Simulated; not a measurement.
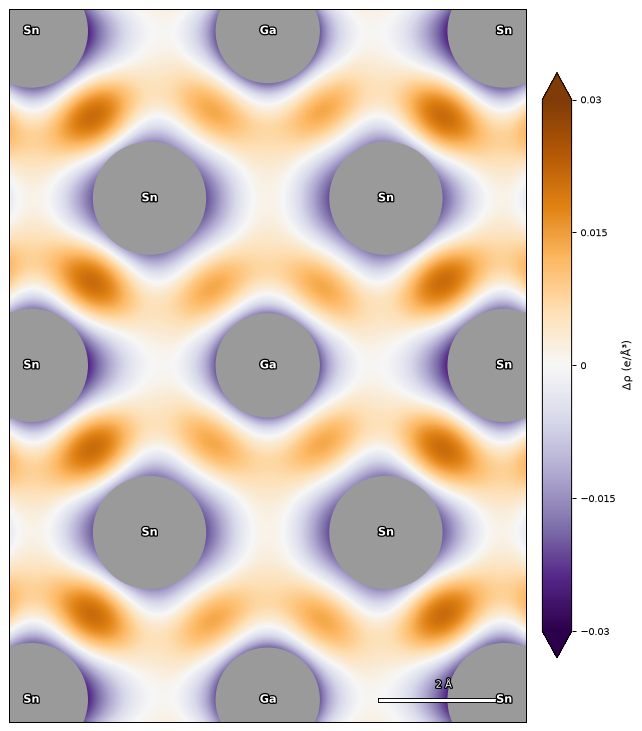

Figure 1: GaSn3. Bonding charge density, ρ(crystal) − Σ ρ(neutral atoms): a map on the (011) plane of the conventional cell, with grey discs over the atomic cores. Cores are masked to 0.8 Å (Ga) and 0.9 Å (Sn).

Space group Fm-3m; the calculation finds a residual pressure of about −2 GPa at this fixed cell. The cell comes from a database of computed structures, not from a measurement.

These are results of DFT PBEsol, scalar-relativistic, plane waves, PAW, not measurements.

In a PAW calculation such maps are meaningful between the atoms, not at the nuclei.

```cif
data_structure
_symmetry_space_group_name_H-M 'P 1'
_symmetry_Int_Tables_number 1
_cell_length_a 7.4119
_cell_length_b 7.4119
_cell_length_c 7.4119
_cell_angle_alpha 90.000
_cell_angle_beta 90.000
_cell_angle_gamma 90.000
_cell_volume 407.18
loop_
_atom_site_label
_atom_site_type_symbol
_atom_site_fract_x
_atom_site_fract_y
_atom_site_fract_z
_atom_site_occupancy
Ga1 Ga 0.00000 0.00000 0.00000 1
Ga2 Ga 0.50000 0.50000 0.00000 1
Ga3 Ga 0.50000 0.00000 0.50000 1
Ga4 Ga 0.00000 0.50000 0.50000 1
Sn1 Sn 0.25000 0.25000 0.25000 1
Sn2 Sn 0.75000 0.75000 0.25000 1
Sn3 Sn 0.75000 0.25000 0.75000 1
Sn4 Sn 0.25000 0.75000 0.75000 1
Sn5 Sn 0.75000 0.25000 0.25000 1
Sn6 Sn 0.25000 0.75000 0.25000 1
Sn7 Sn 0.25000 0.25000 0.75000 1
Sn8 Sn 0.75000 0.75000 0.75000 1
Sn9 Sn 0.50000 0.00000 0.00000 1
Sn10 Sn 0.00000 0.50000 0.00000 1
Sn11 Sn 0.00000 0.00000 0.50000 1
Sn12 Sn 0.50000 0.50000 0.50000 1
```

Question: What does the deformation density say about the bonding?

Answer: Ga–Sn (3.21 Å): Δρ is +0.013 e/Å³ at the midpoint.
Sn–Sn (3.21 Å): Δρ is +0.02 e/Å³ at the midpoint.
Over the whole cell, outside the masked cores, the largest gain, 0.02 e/Å³, lies 1.5 Å from a tin nucleus, and the largest loss lies at the edge of the masked core of Sn.
The rearranged charge, half the integral of |Δρ|, is about 0.10 e an atom.
Bader charges: Ga −0.01 and Sn 0.00 e. Among metals such charges hang on how the charge between the atoms is shared out.

Question: Metal or insulator at this level?

Answer: It is metallic at this level of theory.

Cost: the run behind this (4 atoms in its input) took 46 s of wall time on one thread of Arm Neoverse N1, with a peak memory of 0.41 GiB. The command was `dft run input.yaml --threads 1 --pin off --max-ram 2560MiB --backend cpu --events-out ev --progress --plain --runs-dir out`. The host was shared, so the time is rough. The program was a development build.
